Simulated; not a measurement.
AlAs: single-point calculation

- system: AlAs (2 atoms in the cell)
- method: DFT PBEsol, scalar-relativistic, plane waves, PAW, no spin polarisation

The structure derives from an entry of the Crystallography Open Database. It belongs to a series of runs on one base structure; here: band edges of the strained film's bulk.

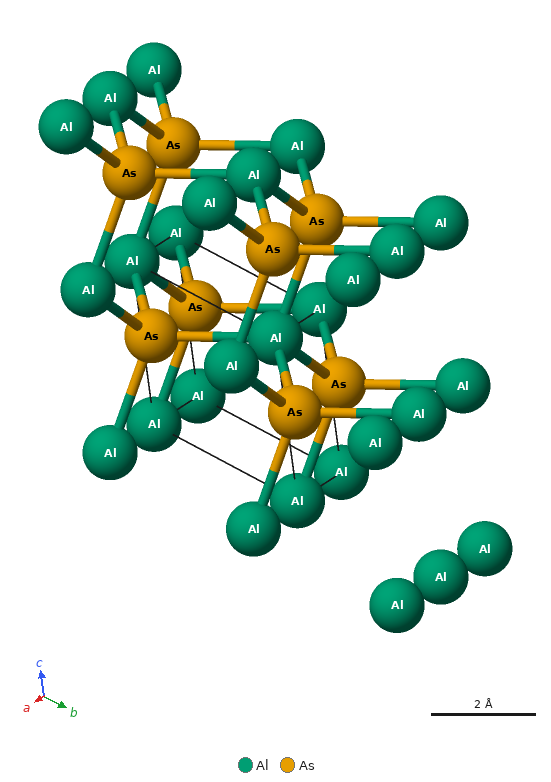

**Figure 1.** The structure (ball-and-stick view of the reduced cell, repeated 2 × 2 × 2, seen slightly off an axis). An atom can appear more than once, as a periodic image. Near neighbours in the periodic cell (some may lie outside the picture): Al has 4 As at 2.45 Å; As has 4 Al at 2.45 Å.

### The input
```yaml
crystal:
  lattice:
    - [3.9832742419, 0.0, 1.2564e-06]
    - [0.0, 5.6332004529, 0.0001735054]
    - [1.9916377594, -2.8165378869, 2.0156745047]
  atoms:
    - { symbol: Al, position: [-2.851e-06, 0.0009508471, 4.9008e-06] }
    - { symbol: As, position: [0.500002851, 0.7490491529, -4.9008e-06] }
basis:
  ecutwfc: 420
kpoints:
  mp_grid: { grid: [7, 5, 13] }
  band_path: { path: [VBM, CBM], npoints: 2 }
hamiltonian:
  xc: pbesol
scf:
  occupations: { method: gaussian, width: 0.02 }
output:
  forces: true
  stress: true
  eigenvalues: true
```

Hardware: 2 threads of Intel Xeon (Granite Rapids), 32 GiB of memory available, shared host.

Launch command:
```bash
dft run input.yaml --threads 2 --pin off --max-ram 5120MiB --backend cpu --events-out ev --progress --plain --runs-dir out
```

### Log
```
Warning: the atoms were moved onto the symmetric positions of the space group found under crystal.symmetry.tolerance 1.0e-5 (fractional; no operation is sought that the atoms, as they stand in a round, miss by more than twice it, and no atom is moved by as much as it), and the run uses the moved positions. Before a round's move an operation carried an atom to 3.19e-6 Å from where it should land, the largest such distance. Atom 0 (counting from 0) moved farthest, by 1.60e-6 Å; the longest move in fractions of the cell, of whichever atom, is 0.04 of the tolerance, in 1 round. To run the atoms as typed, lower crystal.symmetry.tolerance until the operations that they miss are no longer found, or set crystal.symmetry.detect: false (a key that needs symmetry detection or time reversal refuses this as the deck is read). The positions used, in the order of the run's atom list: position: [-2.4503999999943646e-6, 0.0009508471, 4.9008e-6]; position: [0.5000024504, 0.7490491529, -4.9008e-6]; The lattice was moved too: crystal.lattice misses the space group found at crystal.symmetry.tolerance 1.0e-5 in a digit that the deck types, which is why this is a warning: making the lattice exact moves one of its numbers by a whole unit of that number's last typed decimal, or more. The operation that it misses by the most changes a squared length by the fraction 1.26e-6. The run uses the lattice that is a stretch of the typed one, with no rotation, onto the one that keeps every operation to a double's rounding (on a very oblique basis the stretch itself rounds by more); the deck's lattice vector that moved farthest moved by 1.26e-6 Å. To run the lattice as typed, set crystal.symmetry.tolerance under 1.26e-6, the least fraction by which an operation that the lattice misses changes a squared length (the same key also sets how far an atom may lie from its image, so lowering it can lose operations that the atoms keep only within it), or set crystal.symmetry.detect: false, as for the atoms. crystal.lattice made exact, in Å and degrees: [[3.983274241900198, 1.9429245499674826e-11, -2.609384294300893e-9], [-2.7363441645783344e-11, 5.6332004529, 0.00017350539999993607], [1.9916371222842755, -2.8165378868902855, 2.015673875195409]]. Pasted over the deck's crystal.lattice, beside positions in fractional coordinates, it runs the same cell (given as lengths and angles, that cell in the form's own orientation, a rigid turn of the misfit's size from the one run here, for which a checkpoint.post_process_only pass over this run's state can be refused: where this run relaxes nothing, give such a pass this deck's own crystal.lattice, as typed; behind a relaxation, as crystal.lattice, the state's own cell, identity.cell in its checkpoint.json), and a matrix so pasted ends this notice, except on a very skew basis of the lattice, where the rounding of the pasted numbers themselves can read as a misfit: the cell is then moved again, and that move is told again. The lattice as run is in this notice's lattice.as_run_ang field (Run.prep()["deck_notices"] in Python, the deck_notice line of an events file, deck_notices of dft run --dry-run=json, or deck_notices in record.json in the deck's checkpoint.write directory).
Warning: crystal.symmetry: narrowed to the stabiliser of the k-point mesh — unitary ops 2 → 1; excluded 1 operation that carries a point of the 7×5×13 mesh (shift [0, 0, 0]) off the mesh (the run samples exactly the mesh kpoints.mp_grid names, as under crystal.symmetry.detect: false, and its converged state has the mesh's symmetry, not the crystal's; ε∞, the Born charges and the force constants of a linear response (`dielectric:` by the response, `phonons.method: dfpt`) are averaged over those of the crystal's operations that the state keeps within a tolerance, where `mesh_tensors`, `unaveraged_element` or `gamma_mean_max_change_ev_ang2` stands beside them; a row that `dielectric.field_direction` solves alone is averaged likewise, with nothing beside; a Γ-centred mesh of equal divisions is mapped onto itself by every operation and keeps the whole group, as does a half-shifted one under kpoints.further_shifts: images)
Engine: dft, x86_64-unknown-linux-gnu
Pseudopotentials: kind: paw
Pseudopotential: Al, paw, valence charge 3, recommended cutoff 420 eV (normal), Al.paw
Pseudopotential: As, paw, valence charge 15, recommended cutoff 420 eV (normal), As.paw
Functional definition: PBEsol
  exchange = pbesol_x
  correlation = pbesol_c
Crystal: 2 atoms, lattice volume = 45.231 Å³
Basis set: ecut = 420 eV, 893 PW (Γ), exchange–correlation on 54×80×54 points (8 copies of the dense FFT grid, shifted against one another)
Bands: 13, of which v1, the nominal top of the filled ones, is band 9 counted from 1 (8 counted from 0)
Symmetry: 1 space group operations
k-points: 228 of 455 (time reversal used)
Non-local potential: Al, projectors of the file, l = 0: 2, l = 1: 2, l = 2: 1
Non-local potential: As, projectors of the file, l = 0: 2, l = 1: 2, l = 2: 3, l = 3: 1
PAW form: soft (Blöchl's): semilocal exchange-correlation on the pseudo side does not see the compensation charge
PAW frozen core: Al, regenerated for the run's functional, and the local potential with it (the file was generated under x = pbe(κ = 0.804, μ = 0.2195149727645171), c = pbe(β = 0.06672455060314922))
PAW frozen core: As, regenerated for the run's functional, and the local potential with it (the file was generated under x = pbe(κ = 0.804, μ = 0.2195149727645171), c = pbe(β = 0.06672455060314922))
PAW one-centre angular grid: Al, 110 points (default); XC on 64 Gauss nodes
PAW one-centre angular grid: As, 590 points (default); XC on 64 Gauss nodes
Initial density: superposition of atomic densities (neutral atoms: chi_scale 0, normalization atom), corrected by the library's trained network
Initial wavefunctions: pseudopotential atomic-orbital guess
Functional: x = pbesol(κ = 0.804, μ = 0.12345679012345678), c = pbesol(β = 0.046)
SCF iter   1: F=—  HF=-5338.442342 eV  |F-HF|=—  |Δ(HF+E_count)|=         —  Δρ=2.75e-3  dr2=5.93e-3  ethr=1.77e-3  ⟨swp⟩=6.0  Hψ=18901  notcnv=0
preconditioner: auto → none  [insulator: Δε(μ)=1.370 eV  Ē_g=9.868 eV  σ=0.020 eV  W_gap=1.00  n_scr=14 (ndim 8)  ℏωp=15.6 eV  f_vac=0.005  D(μ)=0.00/eV (n_scr^D=0)  ε∞_Penn≈3.5]
SCF iter   2: F=—  HF=-5338.440641 eV  |F-HF|=—  |Δ(HF+E_count)|=   1.70e-3  Δρ=1.09e-3  dr2=5.42e-4  ethr=3.30e-5  ⟨swp⟩=2.7  Hψ=6604  notcnv=0
SCF iter   3: F=—  HF=-5338.440644 eV  |F-HF|=—  |Δ(HF+E_count)|=   3.04e-6  Δρ=3.50e-4  dr2=5.15e-5  ethr=3.01e-6  ⟨swp⟩=2.0  Hψ=3872  notcnv=0
SCF iter   4: F=—  HF=-5338.440646 eV  |F-HF|=—  |Δ(HF+E_count)|=   2.21e-6  Δρ=8.05e-5  dr2=1.60e-6  ethr=2.86e-7  ⟨swp⟩=2.8  Hψ=4745  notcnv=0
SCF iter   5: F=—  HF=-5338.440647 eV  |F-HF|=—  |Δ(HF+E_count)|=   7.74e-7  Δρ=9.38e-6  dr2=2.29e-8  ethr=8.92e-9  ⟨swp⟩=2.0  Hψ=4929  notcnv=0
SCF iter   6: F=-5338.440647 eV  HF=-5338.440647 eV  |F-HF|=4.10e-9  |Δ(HF+E_count)|=   6.87e-8  Δρ=3.10e-6  dr2=2.80e-9  ethr=1.27e-10  ⟨swp⟩=4.0  Hψ=8861  notcnv=0
SCF 1 converged in 6 iterations: F = -5338.440647 eV  dr2 = 2.80e-9
  greatest PAW one-centre occupation: 0.999 electrons in one spin orbital (limit 2), on the As atom at site 1 (counted from 0), in its partial waves of l = 2
NSCF: frozen V_eff on 112 k-points
NSCF: frozen V_eff on 112 k-points
NSCF: frozen V_eff on 112 k-points
NSCF: frozen V_eff on 112 k-points
NSCF: frozen V_eff on 112 k-points
NSCF: frozen V_eff on 112 k-points
NSCF: frozen V_eff on 13 k-points
NSCF: frozen V_eff on 28 k-points
NSCF: frozen V_eff on 42 k-points
NSCF: frozen V_eff on 20 k-points
NSCF: frozen V_eff on 16 k-points
NSCF: frozen V_eff on 28 k-points
NSCF: frozen V_eff on 6 k-points
NSCF: frozen V_eff on 2 k-points
NSCF: frozen V_eff on 14 k-points
NSCF: frozen V_eff on 6 k-points
NSCF: frozen V_eff on 2 k-points
NSCF: frozen V_eff on 14 k-points
NSCF: frozen V_eff on 6 k-points
NSCF: frozen V_eff on 2 k-points
NSCF: frozen V_eff on 14 k-points
NSCF: frozen V_eff on 6 k-points
NSCF: frozen V_eff on 2 k-points
NSCF: frozen V_eff on 4 k-points
NSCF: frozen V_eff on 3 k-points
SCF converged after 6 iterations
Free energy (F): -5338.440647 eV
Harris-Foulkes:  -5338.440647 eV  (|F-HF|=4.10e-9)
Internal energy: -5338.440647 eV  (E = F + TS)
E sigma→0 (E₀):  -5338.440647 eV
Fermi energy:    7.047989 eV
--- Per-component energies (eV) ---
  E_band       = -268.055266
  E_kinetic    = 126.819162
  E_local      = -2113.950689  (includes V_loc(G=0)·N_el)
  E_nonlocal   = -657.616903
  E_hartree    = 1129.252763
  E_xc         = -118.067117
  E_vxc        = -108.444862  (∫ρ·V_xc dr)
  E_paw        = -2248.256939  (= ΣΔE_a)
  E_vpaw       = 226.630334  (= ΣTr[D̂ρ^β])
  E_aug_tail   = 0.000005  (compensation charges beyond the density's cutoff)
  E_ewald      = -1457.606495
  E_core_change = 0.985568  (= ΣΔE_core)
  E_smearing   = -0.000000  (= −TS)
  E_closure    = 0.000000  (closes the sum)
  Σ components = -5338.440647   (vs F -5338.440647, Δ=0.00e0)
--- Forces (eV/Å), atoms counted from 1 ---
  atom   1  Al    -0.00002942    -0.00052504     0.00003673
  atom   2  As     0.00002939     0.00052597    -0.00003663
  max |Σ_I F_I| component: 9.34e-7 eV/Å
--- Stress (GPa, compression-positive) ---
        1.275172       0.000399       0.000041
        0.000399       0.918241       0.000193
        0.000041       0.000193       0.001986
  P = ⅓ Tr σ = 0.7318 GPa (7.318 kbar)
--- Band table (eV; the first three rows and the last of 228) ---
  k-point 0: bands = ["-28.1043", "-28.1039", "-28.1021", "-28.0926", "-28.0919", "-5.6011", "6.2410", "6.3196", "6.3436", "8.2788", "10.5161", "10.5798", "10.6522"]
  k-point 1: bands = ["-28.1043", "-28.1037", "-28.1020", "-28.0926", "-28.0919", "-5.4488", "4.9111", "5.8626", "6.2880", "9.2859", "10.5563", "10.7975", "11.2163"]
  k-point 2: bands = ["-28.1042", "-28.1033", "-28.1017", "-28.0926", "-28.0918", "-5.0211", "3.2089", "4.7983", "6.0519", "9.9712", "10.9501", "11.2285", "12.1189"]
  k-point 227: bands = ["-28.1036", "-28.1029", "-28.1012", "-28.0926", "-28.0914", "-3.8381", "1.1690", "3.3065", "4.5372", "9.1505", "11.4917", "12.2420", "13.8457"]
```

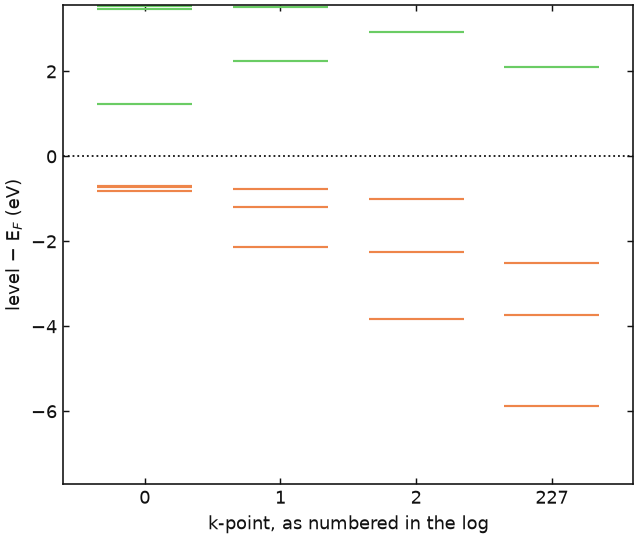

**Figure 2.** Kohn–Sham levels near the Fermi level (dotted) at the few k-points that the log prints; levels within 0.02 eV of each other stand side by side. Among these points the highest filled and lowest empty levels are 1.94 eV apart; the gap on the full mesh, 1.41 eV, has an edge at a point that isn't printed.

### Summary

```json
{"quantity": "outcome", "value": "converged"}
{"quantity": "space group (tolerance 0.01 Å)", "value": "Imm2 (44)"}
{"quantity": "electrons treated", "value": "18"}
{"quantity": "free energy", "value": "−5338.4406 eV"}
{"quantity": "Fermi energy", "value": "7.048 eV"}
{"quantity": "gap on the k-point mesh", "value": "1.41 eV"}
{"quantity": "gap on the band path", "value": "1.26 eV"}
{"quantity": "pressure", "value": "0.73 GPa"}
{"quantity": "largest force (length of the vector)", "value": "0.001 eV/Å"}
{"quantity": "wall time", "value": "7.4 s (CPU time 14 s)"}
{"quantity": "peak memory", "value": "0.51 GiB"}
```

### Remarks

Warnings of the run: the structure was made exactly symmetric; the k-point mesh lowers the symmetry that the run can use.
